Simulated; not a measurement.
# K_i (4-fold void) (0) in a 56-atom cell of K4BeP2 (R-3m), part 2 of 2

Wanted: the geometry of K_i (4-fold void) at charge 0 in K4BeP2 (R-3m), and the states that it brings. We take a cell of 56 host atoms with 1 K put in.

Plane-wave PAW DFT, PBEsol; relaxation and single points of a defect supercell.

So far: The starting structure; Geometry, PBEsol.

## 3. Levels and charges at this geometry

Level of this step: plane-wave PAW DFT, PBEsol; single point of a neutral defect supercell on the structure relaxed with PBEsol.

This run also reports how far each state near the gap is spread, and the spin density at the nuclei.

q0_M1.point/input.yaml

```yaml
crystal:
  checkpoint: "../q0_M1.relax.run"
  host: checkpoint
basis:
  ecutwfc: 420
  xc_grid: 2
hamiltonian:
  xc: pbesol
kpoints:
  mp_grid: { grid: [1, 1, 1] }
magnetization:
  spin_polarized: true
  initial_magnetization: 1
  spin_locking: { lock_magnetization: hard }
scf:
  occupations: { method: fixed }
  max_iter: 60
output:
  forces: true
  eigenvalues: true
  charged_corrections:
    epsilon: [4.12, 4.12, 5.0]
    static_epsilon: [7.22, 7.22, 11.03]
    defect_position: [0.219634, 0.280366, 0.25]
  eigenstates: { localisation: true }
  populations: true
  efg: {}
checkpoint:
  read: "../q0_M1.relax.run"
  write: "../q0_M1.point.run"
  compress: false
  write_wavefunctions: false
  write_every: 100000
```

Launch:

```sh
> dft run input.yaml --threads 4 --pin off --max-ram 6594MiB --backend cpu --events-out ev --progress --plain --runs-dir out
```

Numbers of over 12 decimals in the logs are rounded to 6 here.

Log:

```text
[...]
crystal.checkpoint: the structure is that of <dir>, a `relax` run, at its step 5: its result, under pbesol at a charge of 0 e; 57 atoms read, 0 with a starting moment; crystal.structure_sha256 for this input is
[...]
Crystal: 57 atoms, lattice volume = 1751.608 Å³
Basis set: ecut = 420 eV, 34279 PW (Γ), FFT grids on a1−a3, a2−a3, a3, exchange–correlation on 150×150×240 points (8 copies of the dense FFT grid, shifted against one another)
Bands: 254, of which v1, the nominal top of the filled ones, is band 197 counted from 1 (196 counted from 0)
Symmetry: 1 space group operations
[...]
k-points: 1
[...]
Stability of the state it starts from, as read at its close in the collinear treatment: not read negative (Ritz values of 1 − χ₀K, real part plus size of imaginary part, from 0.96 to 1.2, by its mixing steps under no symmetry); [...]
Starting moments: Σ|m| = 1 μB on 57 of 57 sites; this step starts from the density that it was given
[...]
SCF iter   1: F=—  HF=-62611.188359 eV  |F-HF|=—  |Δ(HF+E_count)|=         —  Δρ=2.62e-7 (↑2.62e-7 ↓2.39e-7)  dr2=1.78e-8  dr2_m=2.53e-11  M=1.000 μB ∫|m|=1.114 μB  β_m=0.30  ethr=1.43e-11  ⟨swp⟩=3.5  Hψ=1233  notcnv=0
[...]
SCF iter   2: F=-62611.188359 eV  HF=-62611.188359 eV  |F-HF|=2.90e-9  |Δ(HF+E_count)|=  3.49e-10  Δρ=1.81e-7 (↑1.81e-7 ↓1.62e-7)  dr2=6.46e-9  dr2_m=1.49e-11  M=1.000 μB ∫|m|=1.114 μB  ethr=4.53e-12  ⟨swp⟩=2.0  Hψ=741  notcnv=0
SCF 1 converged in 2 iterations: F = -62611.188359 eV  dr2 = 6.46e-9
[...]
SCF converged after 2 iterations
[...]
Magnetization: 1.0000 μB (197.0000 up, 196.0000 down)
Absolute magnetization: 1.1175 μB (∫|ρ↑−ρ↓|, with the PAW one-centre terms)
[...]
Per-site moments (μB) at R_I (Å): [(0.00622137, 1.322273), (0.00623878, 1.323169), (0.00397344, 1.299668), [... 54 left out ...]
Free energy (F): -62611.188359 eV
[...]
Internal energy: -62611.188359 eV  (E = F + TS)
E sigma→0 (E₀):  -62611.188359 eV
Fermi energy:    4.653785 (↑ 4.653785, ↓ 3.623832) eV
[...]
--- Forces (eV/Å), atoms counted from 1 ---
  atom   1  K     -0.00007713     0.00003730     0.00075755
  atom   2  K      0.00010687    -0.00044549    -0.00125625
  [... 7 atoms left out ...]
  atom  10  K      0.00035312    -0.00162223    -0.00081928
  atom  11  K     -0.00010278     0.00139060     0.00082841
  [... 1 atom left out ...]
  atom  13  P     -0.00017259     0.00267524     0.00035415
  [... 4 atoms left out ...]
  atom  18  K      0.00106976     0.00001956     0.00127441
  [... 2 atoms left out ...]
  atom  21  P     -0.00065873     0.00015449     0.00131772
  [... 9 atoms left out ...]
  atom  31  K      0.00031195     0.00026371    -0.00054975
  [... 2 atoms left out ...]
  atom  34  P     -0.00179088    -0.00075118     0.00090969
  [... 22 atoms left out ...]
  atom  57  K     -0.00019333    -0.00086250    -0.00140035
  max |Σ_I F_I| component: 5.35e-5 eV/Å
--- PAW observables at the nuclei: V_zz in 10²¹ V/m², potentials from the cell's mean, atoms counted from 1 ---
  atom   1  K  V_zz =    +2.537568   η = 0.0029   by run symmetry: allowed
            electrostatic potential = -2062.079586 V   contact ρ = 34667.324036 e/Å³   contact ρ_s (e/Å³): all electrons +0.514104, valence +0.506701
  atom   2  K  V_zz =    +2.551900   η = 0.0024   by run symmetry: allowed
[...]
atom  10  K  V_zz =    -0.449352   η = 0.8810   by run symmetry: allowed
[...]
atom  11  K  V_zz =    -0.445402   η = 0.8841   by run symmetry: allowed
[...]
atom  13  P  V_zz =    -1.603503   η = 0.5050   by run symmetry: allowed
[...]
atom  18  K  V_zz =    -0.446898   η = 0.8568   by run symmetry: allowed
[...]
atom  21  P  V_zz =    -1.602201   η = 0.5111   by run symmetry: allowed
[...]
atom  31  K  V_zz =    -0.441862   η = 0.9294   by run symmetry: allowed
[...]
atom  34  P  V_zz =    -1.601360   η = 0.5078   by run symmetry: allowed
[...]
atom  57  K  V_zz =    +0.213411   η = 0.1241   by run symmetry: allowed
[...]
--- Band table (eV) ---
[...]
--- Löwdin populations: 57 sites ---
  site symbol       q [e]    m [muB]
     0      K      8.3777     0.0225
     1      K      8.3781     0.0226
  [... 7 atoms left out ...]
     9      K      8.3580     0.0188
    10      K      8.3580     0.0189
  [... 1 atom left out ...]
    12      P      6.5744     0.0092
  [... 4 atoms left out ...]
    17      K      8.3579     0.0189
  [... 2 atoms left out ...]
    20      P      6.5742     0.0091
  [... 9 atoms left out ...]
    30      K      8.3581     0.0188
  [... 2 atoms left out ...]
    33      P      6.5744     0.0092
  [... 22 atoms left out ...]
    56      K      8.2991     0.0098
  spilling = 0.015101 (of n_electrons = 393.000000)
```

Run time: 21 s. Hardware: 4 threads of Arm Neoverse V2, shared host; peak memory 2.5 GiB.

States next to the filling edge at the first k-point, on the run's own zero (eigenstates.tsv). The participation number counts the atoms that a state is spread over, of 57; bands count from 0.

| spin | band | energy (eV) | occupation | participation | largest share on | share |
| --- | --- | --- | --- | --- | --- | --- |
| down | 190 | 3.568 | 1.00 | 15.1 | P7 | 0.14 |
| down | 191 | 3.568 | 1.00 | 15.1 | P7 | 0.14 |
| down | 192 | 3.589 | 1.00 | 20.5 | P6 | 0.10 |
| down | 193 | 3.589 | 1.00 | 20.5 | P6 | 0.10 |
| down | 194 | 3.608 | 1.00 | 19.5 | P34 | 0.07 |
| down | 195 | 3.624 | 1.00 | 19.2 | P14 | 0.07 |
| down | 196 | 4.757 | 0.00 | 50.9 | K51 | 0.03 |
| down | 197 | 5.502 | 0.00 | 39.0 | K57 | 0.06 |
| down | 198 | 5.570 | 0.00 | 42.7 | K9 | 0.03 |
| down | 199 | 5.570 | 0.00 | 42.7 | K16 | 0.04 |
| down | 200 | 5.620 | 0.00 | 45.1 | K50 | 0.04 |
| up | 191 | 3.564 | 1.00 | 15.1 | P7 | 0.14 |
| up | 192 | 3.583 | 1.00 | 20.5 | P6 | 0.10 |
| up | 193 | 3.583 | 1.00 | 20.5 | P6 | 0.10 |
| up | 194 | 3.602 | 1.00 | 19.6 | P34 | 0.07 |
| up | 195 | 3.620 | 1.00 | 19.2 | P14 | 0.07 |
| up | 196 | 4.654 | 1.00 | 50.6 | K51 | 0.03 |
| up | 197 | 5.395 | 0.00 | 37.8 | K57 | 0.06 |
| up | 198 | 5.459 | 0.00 | 41.8 | K9 | 0.03 |
| up | 199 | 5.459 | 0.00 | 41.8 | K16 | 0.04 |
| up | 200 | 5.543 | 0.00 | 44.8 | K50 | 0.05 |
| up | 201 | 5.768 | 0.00 | 32.0 | K51 | 0.09 |

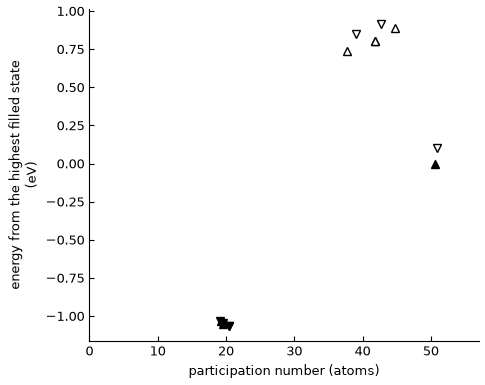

States next to the filling edge at the first k-point: energy against spread. Filled marks are occupied, open marks empty; triangles up and down are the spins.

Under PBEsol at the zone centre alone, the highest filled state is spin up, spread over 51 of 57 atoms, and the lowest empty one, 0.10 eV above it, is spin down, spread over 51 of 57 atoms.

Löwdin populations of the atoms near the centre, and their excess over far atoms of the same element, which can also hold differences between inequivalent host sites (the log counts sites from 0):

```
atom  distance from the centre (Å)  electrons  excess
 K57                          0.33      8.299  -0.063
 K18                          3.26      8.358  -0.004
 K31                          3.27      8.358  -0.004
 P34                          3.48      6.574  -0.007
 P21                          3.48      6.574  -0.007
  K1                          3.53      8.378   0.016
  K2                          3.53      8.378   0.016
 K10                          3.54      8.358  -0.004
```

The atoms' spheres hold 0.24 of the 1 μB, none over 0.01 μB.

Contact couplings A = (2/3) μ0 ge μB gN μN ρs / (2S h), for each element's most abundant magnetic isotope:

```
atom  isotope  distance from the centre (Å)  contact spin density (e/Å³)  A (MHz)
 P49      31P                          6.84                        0.667    179.0
 P28      31P                          6.72                        0.667    179.0
 P42      31P                          6.98                        0.667    178.9
 P48      31P                          6.86                        0.666    178.7
 P27      31P                          6.98                        0.666    178.7
 P41      31P                          6.72                        0.666    178.7
  P6      31P                          8.73                        0.620    166.3
  P7      31P                          8.72                        0.620    166.3
 P20      31P                          3.94                        0.619    166.1
 P21      31P                          3.48                        0.618    166.0
```

## 4. One more run at this charge

The first relaxation is repeated from another random start, with a change in its input.

q0_M1.try1/input.yaml

```yaml
crystal:
  lattice:
    - [2.75436286, 1.59023216, 8.3313251]
    - [-2.75436286, 1.59023216, 8.3313251]
    - [0.0, -3.18046426, 8.33132511]
  atoms:
    - { symbol: K, position: [0.62286091, 0.62286091, 0.62286091] }
    - { symbol: K, position: [0.37713909, 0.37713909, 0.37713909] }
    - { symbol: K, position: [0.79135407, 0.79135407, 0.79135407] }
    - { symbol: K, position: [0.20864593, 0.20864593, 0.20864593] }
    - { symbol: Be, position: [0.0, 0.0, 0.0] }
    - { symbol: P, position: [0.92044641, 0.92044641, 0.92044641] }
    - { symbol: P, position: [0.07955359, 0.07955359, 0.07955359] }
  supercell: [2, 2, 2]
  defects:
    - { interstitial: { symbol: K, position: [0.219634, 0.280366, 0.25] } }
basis:
  ecutwfc: 420
  xc_grid: 2
hamiltonian:
  xc: pbesol
kpoints:
  mp_grid: { grid: [1, 1, 1] }
magnetization:
  spin_polarized: true
  initial_magnetization: 1
scf:
  occupations: { method: fermi_dirac, width: 0.01 }
  max_iter: 60
output:
  forces: true
  charged_corrections:
    epsilon: [4.12, 4.12, 5.0]
    static_epsilon: [7.22, 7.22, 11.03]
    defect_position: [0.219634, 0.280366, 0.25]
relax:
  f_tol: 0.02
  max_steps: 40
  random_displacement: { seed: 6633 }
```

Log:

```text
[...]
Crystal: 57 atoms, lattice volume = 1751.608 Å³
Basis set: ecut = 420 eV, 34279 PW (Γ), FFT grids on a1−a3, a2−a3, a3, exchange–correlation on 150×150×240 points (8 copies of the dense FFT grid, shifted against one another)
Bands: 254, of which v1, the nominal top of the filled ones, is band 197 counted from 1 (196 counted from 0)
Symmetry: 1 space group operations
k-points: 1
[...]
Starting moments: Σ|m| = 1 μB on 57 of 57 sites
[...]
SCF iter   1: F=—  HF=-62615.148305 eV  |F-HF|=—  |Δ(HF+E_count)|=         —  Δρ=1.10e-2 (↑1.05e-2 ↓1.10e-2)  dr2=2.15e1  dr2_m=4.99e-3  M=1.000 μB ∫|m|=1.007 μB  β_m=1.00  ethr=3.10e-3  ⟨swp⟩=11.5  Hψ=2869  notcnv=0  defer=18
[...]
SCF iter   7: F=—  HF=-62609.695294 eV  |F-HF|=—  |Δ(HF+E_count)|=   8.98e-3  Δρ=2.16e-4 (↑1.95e-4 ↓2.16e-4)  dr2=3.73e-3  dr2_m=4.08e-5  M=0.956 μB ∫|m|=1.045 μB  β_m=0.30  ethr=4.54e-6  ⟨swp⟩=2.5  Hψ=541  notcnv=0  defer=106
[...]
spin-set hold released at iteration 7 (site moments contracting): the magnetisation degrees of freedom join the quasi-Newton model from the next iteration; the mixer history was flushed
SCF iter   8: F=—  HF=-62609.697818 eV  |F-HF|=—  |Δ(HF+E_count)|=   2.52e-3  Δρ=1.55e-4 (↑1.41e-4 ↓1.55e-4)  dr2=2.06e-3  dr2_m=2.51e-5  M=0.963 μB ∫|m|=1.056 μB  β_m=0.65  ethr=9.50e-7  ⟨swp⟩=2.0  Hψ=508  notcnv=0  defer=106
[...]
SCF iter  13: F=-62609.700765 eV  HF=-62609.700766 eV  |F-HF|=3.56e-7  |Δ(HF+E_count)|=   4.66e-7  Δρ=1.99e-6 (↑1.99e-6 ↓1.96e-6)  dr2=9.16e-7  dr2_m=7.90e-9  M=0.981 μB ∫|m|=1.098 μB  ethr=2.54e-9  ⟨swp⟩=4.0  Hψ=1071  notcnv=0
SCF 1 converged in 13 iterations: F = -62609.700765 eV  dr2 = 9.16e-7
[...]
relax step   1: F+E_penalty+E_count = -62609.70076538 eV  Δ(F+E_penalty+E_count) = +0.000e0 eV  max|allowed force component| = 2.507e0 eV/Å  Δτ_max = 0.0000 Å  (13 SCF iters, dr2 threshold 1.00e-5 eV, accepted)
[...]
relax step   2: F+E_penalty+E_count = -62610.81516858 eV  Δ(F+E_penalty+E_count) = -1.114e0 eV  max|allowed force component| = 1.172e0 eV/Å  Δτ_max = 0.1971 Å  (6 SCF iters, dr2 threshold 1.00e-4 eV, accepted)
[...]
relax step   5: F+E_penalty+E_count = -62611.18688932 eV  Δ(F+E_penalty+E_count) = -8.752e-8 eV  max|allowed force component| = 1.733e-2 eV/Å  Δτ_max = 0.0000 Å  (2 SCF iters, accepted)
[...]
relax step   6: F+E_penalty+E_count = -62611.18803324 eV  Δ(F+E_penalty+E_count) = -1.144e-3 eV  max|allowed force component| = 1.204e-2 eV/Å  Δτ_max = 0.0208 Å  (7 SCF iters, accepted)
NSCF: frozen V_eff on 1 k-points
[...]
SCF converged after 7 iterations
Magnetization: 0.9876 μB (196.9938 up, 196.0062 down)
Absolute magnetization: 1.1037 μB (∫|ρ↑−ρ↓|, with the PAW one-centre terms)
[...]
Per-site moments (μB) at R_I (Å): [(0.00614563, 1.320720), (0.00609697, 1.320095), (0.00387006, 1.297872), [... 54 left out ...]
Free energy (F): -62611.188033 eV
[...]
Internal energy: -62611.187282 eV  (E = F + TS)
E sigma→0 (E₀):  -62611.187657 eV
Entropy (-TS):   -0.000752 eV (-0.013 meV/atom)
Fermi energy:    4.705323 eV
[...]
--- Forces (eV/Å), atoms counted from 1 ---
  atom   1  K     -0.00107613     0.00080434    -0.00448136
  atom   2  K      0.00265496     0.00074879     0.00310574
  [... 7 atoms left out ...]
  atom  10  K     -0.00087397     0.00008456     0.00170231
  atom  11  K     -0.00098292    -0.00136130    -0.00270757
  [... 6 atoms left out ...]
  atom  18  K     -0.00010676     0.00036157    -0.00259056
  [... 2 atoms left out ...]
  atom  21  P     -0.00376376     0.00085404     0.00594521
  [... 9 atoms left out ...]
  atom  31  K     -0.00184696    -0.00034877    -0.00004035
  atom  32  K     -0.00149505     0.00036521    -0.00269087
  [... 1 atom left out ...]
  atom  34  P     -0.00242778    -0.00525910    -0.00247500
  [... 22 atoms left out ...]
  atom  57  K      0.00991613     0.00207102    -0.00135986
  max |Σ_I F_I| component: 3.72e-5 eV/Å
--- Band table (eV) ---
[...]
--- The result so far, ahead of a search for a lower minimum behind the relaxation; the run's own can be another ---
--- Relaxed structure (6 steps of the walk, 6 accepted, 0 SCFs on fresh bases) ---
  F+E_penalty+E_count = -62611.18803324 eV   max|allowed force component| = 1.204e-2 eV/Å
  atoms:
    - { symbol: K, position: [0.319555, 0.321155, 0.320567] }
    - { symbol: K, position: [0.178324, 0.180654, 0.179991] }
    [... 7 atoms left out ...]
    - { symbol: K, position: [0.400313, 0.402815, 0.878212] }
    - { symbol: K, position: [0.096749, 0.099003, 0.623038] }
    [... 6 atoms left out ...]
    - { symbol: K, position: [0.096391, 0.624482, 0.098026] }
    [... 2 atoms left out ...]
    - { symbol: P, position: [0.046181, 0.530421, 0.048880] }
    [... 9 atoms left out ...]
    - { symbol: K, position: [0.874979, 0.403392, 0.402972] }
    - { symbol: K, position: [0.619894, 0.099630, 0.099039] }
    [... 1 atom left out ...]
    - { symbol: P, position: [0.969541, 0.453272, 0.451959] }
    [... 22 atoms left out ...]
    - { symbol: K, position: [0.245471, 0.253815, 0.250934] }
    [... 57 atoms left out ...]
```

It took 2.3 min on 4 threads; peak memory 2.6 GiB; 9 min of CPU time.

The change under test: free moment. Keys that steer the run, such as step limits, occupations and the start, can differ too, as the input shows.

Step by step:

```csv
step,energy less that of the first step (eV),largest force component (eV/Å)
1,0.0000,2.5071
2,-1.1144,1.1720
3,-1.4569,0.1394
4,-1.4861,0.0173
5,-1.4861,0.0173
6,-1.4873,0.0120
```

The atoms that moved most (Å, from the sites as typed, ahead of the random displacement, the mean shift of all atoms taken out):

```csv
atom,dx,dy,dz,length
K1,-0.003,0.001,0.449,0.449
K2,-0.007,-0.001,-0.446,0.446
K57,0.294,-0.006,0.003,0.294
K31,-0.151,-0.086,-0.096,0.198
K18,-0.149,0.081,0.098,0.196
K11,-0.007,-0.158,0.096,0.185
K10,-0.008,0.150,-0.096,0.178
K17,0.116,-0.075,-0.094,0.167
```

With the change (free moment) the relaxation ends 0.000 eV above the first, level with it.

From the caveats of place-levels on the PBEsol run of this state at the zone centre alone, each cut to its opening words:

- charge 0 (1 μB): its only k-point is the zone centre, where a defect's energies can be off by tenths of an eV or more
- charge 0 (1 μB): its displacements don't fall off away from the defect: farther atoms stand 0.093 Å off the host's places

The relaxation ends 26 meV an atom lower than the displaced start, with a largest force component of 0.012 eV/Å.

## 5. What came out

```json
{
 "charge": "0",
 "total moment": "1.00 μB, locked in the input",
 "energy gained in the first finished relaxation of this state as set up": "1.37 eV, from the start as set up",
 "largest displacement from the places given at the start": "0.45 Å",
 "neighbours of K57": "K 3.51, K 3.52, K 3.52, K 3.52, K 3.53, K 3.53, K 3.53, K 3.53 Å",
 "highest filled state at the first k-point": "spin up, spread over 51 of 57 atoms",
 "lowest empty state at the first k-point": "0.10 eV above it, spin down, spread over 51 of 57 atoms"
}
```

In words: At charge 0 the cell relaxes by 1.37 eV from its start (a figure that depends in part on that start) in its first finished relaxation; after the last one (PBEsol) atoms stand up to 0.45 Å from the places given at the start; at the first k-point the highest filled state is spread over 51 of 57 atoms and the lowest empty one lies 0.10 eV above it. place-levels (PBEsol) holds charge 0 at 1 μB, and puts (+1/0) at 0.98 eV and (0/−1) at 1.20 eV (with band filling) above the valence top, with a gap of 1.14 eV. The energy fell by 1.367 eV from the randomly displaced start; against the sites as typed, K1 ends farthest off, by 0.45 Å, once the mean shift is taken out. Under PBEsol the spin or a carrier reads as spread out; as far as it is, those hyperfine couplings shrink as the cell grows and aren't those of a centre alone. With the change (free moment) the relaxation ends 0.000 eV above the first, level with it. What this leaves open: sampling at the zone centre alone can move energies of charged and open-shell states by tenths of an eV or more in cells of this size; PBEsol makes the gap too small and tends to spread out bound carriers.

[Logs are printed without paths, hosts, clocks, repeated set-up lines and the standing remarks that a program may print on its own settings, such as how far it seeks lower states.]

[Hosts, paths, dates, database ids (printed as entryN), source tags and the programs' standing remarks are cut or masked in the printed files.]

[A defect's name tells the site on which it was built; relaxed atoms can leave that site.]

[For some hosts the program warned that the k-mesh of the response run may be too coarse for force constants and the static dielectric constant; such warnings are not shown here.]
